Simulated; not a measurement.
# C3H3NSi: a spread of methods and bases

Aim: run C3H3NSi under a spread of inputs, and see what each costs and gives.

Program: an electronic-structure code, Gaussian basis. Level of theory: the settings change from run to run. These are calculated values, not measurements.

### 1 The molecule

An earlier PBE0-D4 in a triple-zeta def2 set relaxation fixed the geometry.

SMILES `C#C[SiH2]C#N`, 8 atoms, charge 0, spin multiplicity 1.

Atoms are counted from 1 here; the program's logs count them from 0.

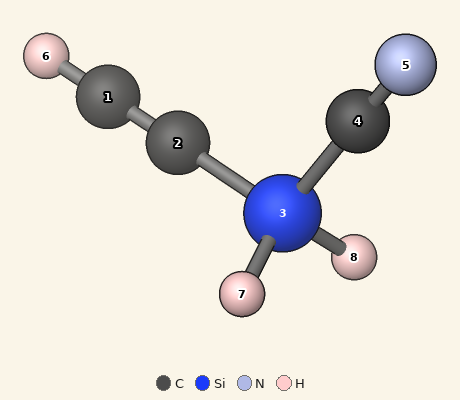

The geometry (carbon dark grey, silicon blue, nitrogen light blue, hydrogen pink); atoms are numbered from 1 in the order of the file.

### 2 SPW92/cc-pVDZ

This run has charge -1, multiplicity 2, atoms shaken by 0.08 Å.

The input, in.yaml:

```yaml
crystal:
  periodic: [false, false, false]
  atoms:
    - {symbol: C, position_ang: [0.513133, 0.259963, 2.243436]}
    - {symbol: C, position_ang: [0.596568, 0.046647, 1.028898]}
    - {symbol: Si, position_ang: [0.067487, -0.599164, -0.828104]}
    - {symbol: C, position_ang: [-1.109779, 0.645734, -1.436056]}
    - {symbol: N, position_ang: [-2.028252, 0.977329, -1.969026]}
    - {symbol: H, position_ang: [0.758509, 0.468838, 3.101908]}
    - {symbol: H, position_ang: [1.458180, -0.109390, -1.541206]}
    - {symbol: H, position_ang: [-0.171638, -1.996287, -0.820191]}
basis:
  gaussian: {orbitals: cc-pVDZ}
total_charge: -1
magnetization: {spin_polarized: true, initial_magnetization: 1}
hamiltonian: {xc: {name: SPW92}}
output: {forces: true}
```

Run with:

```console
> dft run in.yaml --threads 2 --pin off --events-out ev --progress --plain --max-ram 4352MiB
```

What it wrote:

```text
Functional definition: SPW92
  name "SPW92"
  cite "Dirac, Proc. Camb. Phil. Soc. 26, 376 (1930) doi:10.1017/S0305004100016108"
  cite "Slater, Phys. Rev. 81, 385 (1951) doi:10.1103/PhysRev.81.385"
  cite "Perdew & Wang, Phys. Rev. B 45, 13244 (1992) doi:10.1103/PhysRevB.45.13244"
  exchange = slater_x
  correlation = pw_c
1150 factors; their error is unknown
mean field evaluation 1: about -12439.7820 eV, gradient 3.9e1 eV
mean field evaluation 2: about -12327.1040 eV, gradient 1.1e2 eV
mean field evaluation 4: about -12443.4915 eV, gradient 3.0e1 eV
mean field evaluation 8: about -12448.8073 eV, gradient 4.4e0 eV
mean field evaluation 16: about -12448.9903 eV, gradient 2.5e-1 eV
mean field evaluation 32: about -12447.3460 eV, gradient 8.1e0 eV
mean field evaluation 64: about -12448.8996 eV, gradient 1.9e0 eV
mean field -12448.99098690 eV, -457.4919805395 hartree, gradient 3.7e-6 eV, S^2 0.750857; 7 other end points of the search recorded, 0 dependent functions left out
the calculation of the forces begins
reference -12448.99101885 eV, -457.4919817136 hartree; 22, 21 occupied and 67, 68 virtual orbitals, 1150 factors
Total energy: -12448.99101885 eV, -457.4919817136 hartree
Atom 0 at     0.513133     0.259963     2.243436 Å, force    -2.525504    -2.303815    -8.682019 eV/Å
Atom 1 at     0.596568     0.046647     1.028898 Å, force    -0.920767    -1.231564    -3.116520 eV/Å
Atom 2 at     0.067487    -0.599164    -0.828104 Å, force     2.187241     3.889721     3.472294 eV/Å
Atom 3 at    -1.109779     0.645734    -1.436056 Å, force     8.434871    -2.576020     4.067962 eV/Å
Atom 4 at    -2.028252     0.977329    -1.969026 Å, force    -9.175073     3.421807    -5.039376 eV/Å
Atom 5 at     0.758509     0.468838     3.101908 Å, force     2.676218     2.510900     9.859542 eV/Å
Atom 6 at     1.458180    -0.109390    -1.541206 Å, force    -1.015905    -1.010403    -0.051526 eV/Å
Atom 7 at    -0.171638    -1.996287    -0.820191 Å, force     0.338919    -2.700627    -0.510356 eV/Å
Dipole moment:     0.272765    -0.285094     0.105466 e Å
```

Run time: 4.6 s. Hardware: 2 threads of Arm Neoverse V2, shared host.

Largest force 11.013 eV/Å, ⟨S²⟩ 0.751.

### 3 B2GP-PLYP/6-31++G**

This run has relativity set to none, the search for lower states set to off.

The input, in.yaml:

```yaml
crystal:
  periodic: [false, false, false]
  atoms:
    - {symbol: C, position_ang: [0.603334, 0.178255, 2.174257]}
    - {symbol: C, position_ang: [0.441189, -0.068810, 1.006200]}
    - {symbol: Si, position_ang: [0.211834, -0.454153, -0.748155]}
    - {symbol: C, position_ang: [-1.143976, 0.617035, -1.406263]}
    - {symbol: N, position_ang: [-1.986968, 1.276134, -1.831467]}
    - {symbol: H, position_ang: [0.744657, 0.399189, 3.208058]}
    - {symbol: H, position_ang: [1.430828, -0.146391, -1.524339]}
    - {symbol: H, position_ang: [-0.208696, -1.858357, -0.933992]}
basis:
  gaussian: {orbitals: "6-31++G**"}
hamiltonian: {xc: {name: B2GP-PLYP}, pseudopotentials: {relativity: none}}
scf: {lower_state_search: off}
output: {forces: true}
```

Same command.

What it wrote:

```text
Functional definition: B2GP-PLYP
  name "B2GP-PLYP"
  cite "Karton, Tarnopolsky, Lamère, Schatz & Martin, J. Phys. Chem. A 112, 12868 (2008) doi:10.1021/jp801805p"
  cite "Becke, Phys. Rev. A 38, 3098 (1988) doi:10.1103/PhysRevA.38.3098"
  cite "Lee, Yang & Parr, Phys. Rev. B 37, 785 (1988) doi:10.1103/PhysRevB.37.785"
  parameter a = 0.65
  parameter c = 0.36
  exchange = (1 - a)*b88_x + a*exact_x
  correlation = (1 - c)*lyp_c + c*(mp2_os + mp2_ss)
these checks for a lower state are left out or cut short: starts, cluster_reference, orbital_swaps, neighbouring_geometries, increment
1042 factors; integrals over basis functions are off by at most 1.3e-3 eV
mean field evaluation 1: about -12502.5248 eV, gradient 4.4e1 eV
mean field evaluation 2: about -12502.6789 eV, gradient 4.4e1 eV
mean field evaluation 4: about -12507.1727 eV, gradient 1.1e1 eV
mean field evaluation 8: about -12507.4419 eV, gradient 2.7e-1 eV
mean field evaluation 16: about -12507.4421 eV, gradient 8.9e-5 eV
mean field -12507.44209424 eV, -459.6400191145 hartree, gradient 4.5e-6 eV, S^2 0.000000; 0 other end points of the search recorded, 0 dependent functions left out
9 core orbitals not correlated: weight in the atoms' cores, before any rotation towards them, 1.000 or more for the frozen orbitals, at most 0.000 for the correlated occupied ones
reference -12507.44225204 eV, -459.6400249135 hartree; 12, 12 occupied and 96, 96 virtual orbitals, 1042 factors
second order -20.09899327 eV of doubles, -0.00000000 eV of singles
the calculation of the forces begins
Total energy: -12514.67788961 eV, -459.9059296900 hartree
Atom 0 at     0.603334     0.178255     2.174257 Å, force     0.220143     0.320549     1.541281 eV/Å
Atom 1 at     0.441189    -0.068810     1.006200 Å, force    -0.183330    -0.278321    -1.316040 eV/Å
Atom 2 at     0.211834    -0.454153    -0.748155 Å, force     0.178109    -0.237330    -0.195257 eV/Å
Atom 3 at    -1.143976     0.617035    -1.406263 Å, force     1.528694    -1.195738     0.774906 eV/Å
Atom 4 at    -1.986968     1.276134    -1.831467 Å, force    -1.636626     1.279323    -0.830254 eV/Å
Atom 5 at     0.744657     0.399189     3.208058 Å, force    -0.014495    -0.013655    -0.079703 eV/Å
Atom 6 at     1.430828    -0.146391    -1.524339 Å, force    -0.149858    -0.045586     0.089727 eV/Å
Atom 7 at    -0.208696    -1.858357    -0.933992 Å, force     0.057363     0.170758     0.015339 eV/Å
Dipole moment:     0.552662    -0.379075     0.434308 e Å
Checks for a lower state left out: starts, cluster_reference, orbital_swaps, neighbouring_geometries, increment
```

Run time: 7.5 s. Hardware: 2 threads of Arm Neoverse V2, shared host.

Largest force 2.237 eV/Å, dipole 3.84 D.

### 4 rPW86-PBE/aug-cc-pVTZ

Options: atoms shaken by 0.08 Å, density fitting with def2-universal-jkfit, the search for lower states set to off.

The input, in.yaml:

```yaml
crystal:
  periodic: [false, false, false]
  atoms:
    - {symbol: C, position_ang: [0.687031, 0.291877, 2.118011]}
    - {symbol: C, position_ang: [0.543518, -0.013620, 1.083719]}
    - {symbol: Si, position_ang: [0.282513, -0.423837, -0.905692]}
    - {symbol: C, position_ang: [-1.168971, 0.473346, -1.372060]}
    - {symbol: N, position_ang: [-1.973665, 1.168792, -1.666395]}
    - {symbol: H, position_ang: [0.824022, 0.494080, 3.182279]}
    - {symbol: H, position_ang: [1.397160, -0.122407, -1.628094]}
    - {symbol: H, position_ang: [-0.125237, -1.872952, -0.964035]}
basis:
  gaussian: {orbitals: aug-cc-pVTZ, fitting: {mean_field: def2-universal-jkfit}}
hamiltonian: {xc: {name: rPW86-PBE}}
scf: {lower_state_search: off}
```

Launched as before.

What it wrote:

```text
Functional definition: rPW86-PBE
  name "rPW86-PBE"
  cite "Murray, Lee & Langreth, J. Chem. Theory Comput. 5, 2754 (2009) doi:10.1021/ct900365q"
  cite "Perdew, Burke & Ernzerhof, Phys. Rev. Lett. 77, 3865 (1996) doi:10.1103/PhysRevLett.77.3865"
  parent pbe
  exchange = rpw86_x
  correlation = pbe_c
these checks for a lower state are left out or cut short: stability, starts, cluster_reference, orbital_swaps, neighbouring_geometries, increment
484 factors; integrals over basis functions are off by at most 1.1e0 eV
mean field evaluation 1: about -12527.0276 eV, gradient 8.7e1 eV
mean field evaluation 2: about -12465.1161 eV, gradient 1.7e2 eV
mean field evaluation 4: about -12540.1075 eV, gradient 4.3e1 eV
mean field evaluation 8: about -12543.7895 eV, gradient 5.2e-1 eV
mean field evaluation 16: about -12543.7900 eV, gradient 3.4e-5 eV
mean field -12543.78999325 eV, -460.9757797656 hartree, gradient 4.0e-6 eV, S^2 0.000000; 0 other end points of the search recorded, 0 dependent functions left out
reference -12543.79014969 eV, -460.9757855147 hartree; 21, 21 occupied and 282, 282 virtual orbitals, 484 factors
Total energy: -12543.79014969 eV, -460.9757855147 hartree
Checks for a lower state left out: stability, starts, cluster_reference, orbital_swaps, neighbouring_geometries, increment
```

Run time: 5.5 s. Hardware: 2 threads of Arm Neoverse V2, shared host.

### 5 BHLYP/6-31++G**

Options: atoms shaken by 0.03 Å.

The input, in.yaml:

```yaml
crystal:
  periodic: [false, false, false]
  atoms:
    - {symbol: C, position_ang: [0.593357, 0.240315, 2.145660]}
    - {symbol: C, position_ang: [0.440573, -0.073479, 1.019832]}
    - {symbol: Si, position_ang: [0.207915, -0.479479, -0.771962]}
    - {symbol: C, position_ang: [-1.169594, 0.627527, -1.449465]}
    - {symbol: N, position_ang: [-1.987720, 1.257044, -1.876796]}
    - {symbol: H, position_ang: [0.783617, 0.389928, 3.265180]}
    - {symbol: H, position_ang: [1.457395, -0.110466, -1.492104]}
    - {symbol: H, position_ang: [-0.193224, -1.798307, -0.916974]}
basis:
  gaussian: {orbitals: "6-31++G**"}
hamiltonian: {xc: {name: BHLYP}}
output: {forces: true}
```

The command is unchanged.

What it wrote:

```text
Functional definition: BHLYP
  name "BHLYP"
  cite "Becke, J. Chem. Phys. 98, 1372 (1993) doi:10.1063/1.464304"
  cite "Becke, Phys. Rev. A 38, 3098 (1988) doi:10.1103/PhysRevA.38.3098"
  cite "Lee, Yang & Parr, Phys. Rev. B 37, 785 (1988) doi:10.1103/PhysRevB.37.785"
  parameter a = 0.5
  exchange = (1 - a)*b88_x + a*exact_x
  correlation = lyp_c
1040 factors; integrals over basis functions are off by at most 1.2e-3 eV
mean field evaluation 1: about -12514.8954 eV, gradient 5.2e1 eV
mean field evaluation 2: about -12514.6984 eV, gradient 5.4e1 eV
mean field evaluation 4: about -12521.3660 eV, gradient 3.0e0 eV
mean field evaluation 8: about -12521.8723 eV, gradient 5.7e-1 eV
mean field evaluation 16: about -12521.8730 eV, gradient 5.5e-5 eV
mean field -12521.87300281 eV, -460.1703452228 hartree, gradient 5.7e-5 eV, S^2 0.000000; 0 other end points of the search recorded, 0 dependent functions left out
the calculation of the forces begins
reference -12521.87323137 eV, -460.1703536224 hartree; 21, 21 occupied and 96, 96 virtual orbitals, 1040 factors
Total energy: -12521.87323137 eV, -460.1703536224 hartree
Atom 0 at     0.593357     0.240315     2.145660 Å, force     0.988991     0.726046     5.723889 eV/Å
Atom 1 at     0.440573    -0.073479     1.019832 Å, force    -0.617947    -0.743209    -3.680332 eV/Å
Atom 2 at     0.207915    -0.479479    -0.771962 Å, force     0.563962     2.641564     0.739600 eV/Å
Atom 3 at    -1.169594     0.627527    -1.449465 Å, force     4.027875    -3.204553     2.055502 eV/Å
Atom 4 at    -1.987720     1.257044    -1.876796 Å, force    -3.505127     2.724959    -1.826594 eV/Å
Atom 5 at     0.783617     0.389928     3.265180 Å, force    -0.530297    -0.148638    -2.773733 eV/Å
Atom 6 at     1.457395    -0.110466    -1.492104 Å, force    -0.433010    -0.235668     0.082886 eV/Å
Atom 7 at    -0.193224    -1.798307    -0.916974 Å, force    -0.494446    -1.760501    -0.321217 eV/Å
Dipole moment:     0.582615    -0.467329     0.411736 e Å
```

Wall time 2.8 s (2 threads of Arm Neoverse V2, shared host).

Largest force 5.854 eV/Å, dipole 4.10 D.

### 6 B2GP-PLYP/def2-mTZVPP

This run has charge +1, multiplicity 2, atoms shaken by 0.08 Å, a grid of angular degree 11.

The input, in.yaml:

```yaml
crystal:
  periodic: [false, false, false]
  atoms:
    - {symbol: C, position_ang: [0.537075, 0.172336, 2.328359]}
    - {symbol: C, position_ang: [0.327206, -0.211894, 0.975631]}
    - {symbol: Si, position_ang: [0.353494, -0.555666, -0.805192]}
    - {symbol: C, position_ang: [-1.290279, 0.455918, -1.348847]}
    - {symbol: N, position_ang: [-1.962962, 1.279363, -1.879146]}
    - {symbol: H, position_ang: [0.698898, 0.431082, 3.124671]}
    - {symbol: H, position_ang: [1.416926, -0.088530, -1.420397]}
    - {symbol: H, position_ang: [-0.169037, -1.970749, -0.988576]}
basis:
  gaussian: {orbitals: def2-mTZVPP, final_grid: {core_spheres: 5, valence_spheres: 4, degree: 11}}
total_charge: 1
magnetization: {spin_polarized: true, initial_magnetization: 1}
hamiltonian: {xc: {name: B2GP-PLYP}}
output: {forces: true}
```

The command is unchanged.

What it wrote:

```text
Functional definition: B2GP-PLYP
  name "B2GP-PLYP"
  cite "Karton, Tarnopolsky, Lamère, Schatz & Martin, J. Phys. Chem. A 112, 12868 (2008) doi:10.1021/jp801805p"
  cite "Becke, Phys. Rev. A 38, 3098 (1988) doi:10.1103/PhysRevA.38.3098"
  cite "Lee, Yang & Parr, Phys. Rev. B 37, 785 (1988) doi:10.1103/PhysRevB.37.785"
  parameter a = 0.65
  parameter c = 0.36
  exchange = (1 - a)*b88_x + a*exact_x
  correlation = (1 - c)*lyp_c + c*(mp2_os + mp2_ss)
1131 factors; integrals over basis functions are off by at most 1.2e-3 eV
mean field evaluation 1: about -12488.1191 eV, gradient 3.6e1 eV
mean field evaluation 2: about -12488.1824 eV, gradient 3.6e1 eV
mean field evaluation 4: about -12493.3269 eV, gradient 1.8e1 eV
mean field evaluation 8: about -12495.0381 eV, gradient 9.8e-1 eV
mean field evaluation 16: about -12495.0606 eV, gradient 8.8e-2 eV
mean field evaluation 32: about -12495.1241 eV, gradient 9.5e-3 eV
mean field evaluation 64: about -12495.0920 eV, gradient 8.0e-2 eV
mean field evaluation 96: about -12495.1223 eV, gradient 1.1e-1 eV
mean field -12495.12410272 eV, -459.1873412757 hartree, gradient 4.5e-6 eV, S^2 0.930299; 8 other end points of the search recorded, 0 dependent functions left out
9 core orbitals not correlated: weight in the atoms' cores, before any rotation towards them, 1.000 or more for the frozen orbitals, at most 0.000 for the correlated occupied ones
reference -12495.12422200 eV, -459.1873456593 hartree; 12, 11 occupied and 102, 103 virtual orbitals, 1131 factors
second order -20.22245489 eV of doubles, -0.00000000 eV of singles
the calculation of the forces begins
Total energy: -12502.40430577 eV, -459.4548838029 hartree
Atom 0 at     0.537075     0.172336     2.328359 Å, force    -4.812182    -8.129053   -27.317354 eV/Å
Atom 1 at     0.327206    -0.211894     0.975631 Å, force     2.127032     3.664308    12.761876 eV/Å
Atom 2 at     0.353494    -0.555666    -0.805192 Å, force    -6.618295    -1.865564    -0.841570 eV/Å
Atom 3 at    -1.290279     0.455918    -1.348847 Å, force     1.005453     1.127960    -0.416702 eV/Å
Atom 4 at    -1.962962     1.279363    -1.879146 Å, force     1.166794    -1.857027     1.213035 eV/Å
Atom 5 at     0.698898     0.431082     3.124671 Å, force     2.922796     4.946546    15.940137 eV/Å
Atom 6 at     1.416926    -0.088530    -1.420397 Å, force     3.397629     1.416528    -1.623020 eV/Å
Atom 7 at    -0.169037    -1.970749    -0.988576 Å, force     0.810773     0.696302     0.283598 eV/Å
Dipole moment:     1.155969    -0.499812     1.468857 e Å
```

Run time: 30 s. Hardware: 2 threads of Arm Neoverse V2, shared host; peak memory 0.45 GiB.

Largest force 28.905 eV/Å, ⟨S²⟩ 0.930. The spin excess of 0.18 shows a contaminated determinant.

### 7 B3LYP/cc-pVTZ

Set apart from the defaults: density fitting with cc-pVTZ-jkfit.

The input, in.yaml:

```yaml
crystal:
  periodic: [false, false, false]
  atoms:
    - {symbol: C, position_ang: [0.603334, 0.178255, 2.174257]}
    - {symbol: C, position_ang: [0.441189, -0.068810, 1.006200]}
    - {symbol: Si, position_ang: [0.211834, -0.454153, -0.748155]}
    - {symbol: C, position_ang: [-1.143976, 0.617035, -1.406263]}
    - {symbol: N, position_ang: [-1.986968, 1.276134, -1.831467]}
    - {symbol: H, position_ang: [0.744657, 0.399189, 3.208058]}
    - {symbol: H, position_ang: [1.430828, -0.146391, -1.524339]}
    - {symbol: H, position_ang: [-0.208696, -1.858357, -0.933992]}
basis:
  gaussian: {orbitals: cc-pVTZ, fitting: {mean_field: cc-pVTZ-jkfit}}
hamiltonian: {xc: {name: B3LYP}}
output: {forces: true}
```

The command is unchanged.

What it wrote:

```text
Functional definition: B3LYP
  name "B3LYP"
  cite "Stephens, Devlin, Chabalowski & Frisch, J. Phys. Chem. 98, 11623 (1994) doi:10.1021/j100096a001"
  cite "Becke, Phys. Rev. A 38, 3098 (1988) doi:10.1103/PhysRevA.38.3098"
  cite "Lee, Yang & Parr, Phys. Rev. B 37, 785 (1988) doi:10.1103/PhysRevB.37.785"
  cite "Vosko, Wilk & Nusair, Can. J. Phys. 58, 1200 (1980) doi:10.1139/p80-159"
  parameter a0 = 0.2
  parameter ax = 0.72
  parameter ac = 0.81
  exchange = (1 - a0 - ax)*slater_x + ax*b88_x + a0*exact_x
  correlation = (1 - ac)*vwn_rpa_c + ac*lyp_c
527 factors; integrals over basis functions are off by at most 7.4e-1 eV
mean field evaluation 1: about -12519.8215 eV, gradient 6.1e1 eV
mean field evaluation 2: about -12509.9626 eV, gradient 8.6e1 eV
mean field evaluation 4: about -12527.7429 eV, gradient 5.8e0 eV
mean field evaluation 8: about -12527.8210 eV, gradient 2.0e-1 eV
mean field -12527.82109234 eV, -460.3889334815 hartree, gradient 4.5e-5 eV, S^2 0.000000; 0 other end points of the search recorded, 0 dependent functions left out
the calculation of the forces begins
reference -12527.82135387 eV, -460.3889430925 hartree; 21, 21 occupied and 175, 175 virtual orbitals, 527 factors
Total energy: -12527.82135387 eV, -460.3889430925 hartree
Atom 0 at     0.603334     0.178255     2.174257 Å, force     0.014131     0.009784     0.065871 eV/Å
Atom 1 at     0.441189    -0.068810     1.006200 Å, force     0.049515     0.043843     0.266799 eV/Å
Atom 2 at     0.211834    -0.454153    -0.748155 Å, force     0.095218    -0.136955    -0.134619 eV/Å
Atom 3 at    -1.143976     0.617035    -1.406263 Å, force    -0.054921     0.036107    -0.042280 eV/Å
Atom 4 at    -1.986968     1.276134    -1.831467 Å, force    -0.081546     0.064142    -0.043884 eV/Å
Atom 5 at     0.744657     0.399189     3.208058 Å, force    -0.018996    -0.025378    -0.126017 eV/Å
Atom 6 at     1.430828    -0.146391    -1.524339 Å, force    -0.025515    -0.020642     0.015541 eV/Å
Atom 7 at    -0.208696    -1.858357    -0.933992 Å, force     0.022113     0.029100    -0.001411 eV/Å
Dipole moment:     0.535957    -0.365041     0.428598 e Å
```

It took 2.7 s on 2 threads of Arm Neoverse V2, shared host.

Largest force 0.275 eV/Å, dipole 3.73 D.

### 8 B3LYP/cc-pVTZ

This run has atoms shaken by 0.08 Å, D4 dispersion.

The input, in.yaml:

```yaml
crystal:
  periodic: [false, false, false]
  atoms:
    - {symbol: C, position_ang: [0.553184, 0.174190, 2.289304]}
    - {symbol: C, position_ang: [0.473277, 0.010199, 1.161913]}
    - {symbol: Si, position_ang: [0.175908, -0.411756, -0.697208]}
    - {symbol: C, position_ang: [-0.977321, 0.524607, -1.413576]}
    - {symbol: N, position_ang: [-1.831828, 1.163751, -1.793877]}
    - {symbol: H, position_ang: [0.871913, 0.488697, 3.208296]}
    - {symbol: H, position_ang: [1.380828, 0.078815, -1.573602]}
    - {symbol: H, position_ang: [-0.269901, -1.806407, -0.920707]}
basis:
  gaussian: {orbitals: cc-pVTZ}
hamiltonian: {xc: {name: B3LYP}, dispersion: d4}
```

Same command.

What it wrote:

```text
Functional definition: B3LYP
  name "B3LYP"
  cite "Stephens, Devlin, Chabalowski & Frisch, J. Phys. Chem. 98, 11623 (1994) doi:10.1021/j100096a001"
  cite "Becke, Phys. Rev. A 38, 3098 (1988) doi:10.1103/PhysRevA.38.3098"
  cite "Lee, Yang & Parr, Phys. Rev. B 37, 785 (1988) doi:10.1103/PhysRevB.37.785"
  cite "Vosko, Wilk & Nusair, Can. J. Phys. 58, 1200 (1980) doi:10.1139/p80-159"
  parameter a0 = 0.2
  parameter ax = 0.72
  parameter ac = 0.81
  exchange = (1 - a0 - ax)*slater_x + ax*b88_x + a0*exact_x
  correlation = (1 - ac)*vwn_rpa_c + ac*lyp_c
1131 factors; their error is unknown
mean field evaluation 1: about -12517.6404 eV, gradient 6.4e1 eV
mean field evaluation 2: about -12509.4218 eV, gradient 8.4e1 eV
mean field evaluation 4: about -12526.3796 eV, gradient 8.6e0 eV
mean field evaluation 8: about -12526.5493 eV, gradient 1.8e-1 eV
mean field evaluation 16: about -12526.5493 eV, gradient 2.6e-5 eV
mean field -12526.54932599 eV, -460.3421969299 hartree, gradient 2.6e-5 eV, S^2 0.000000; 0 other end points of the search recorded, 0 dependent functions left out
reference -12526.54958195 eV, -460.3422063365 hartree; 21, 21 occupied and 175, 175 virtual orbitals, 1131 factors
Total energy: -12526.82134462 eV, -460.3521934304 hartree
```

It took 2.5 s on 2 threads of Arm Neoverse V2, shared host.

(Part 1 of 2 ends here.)
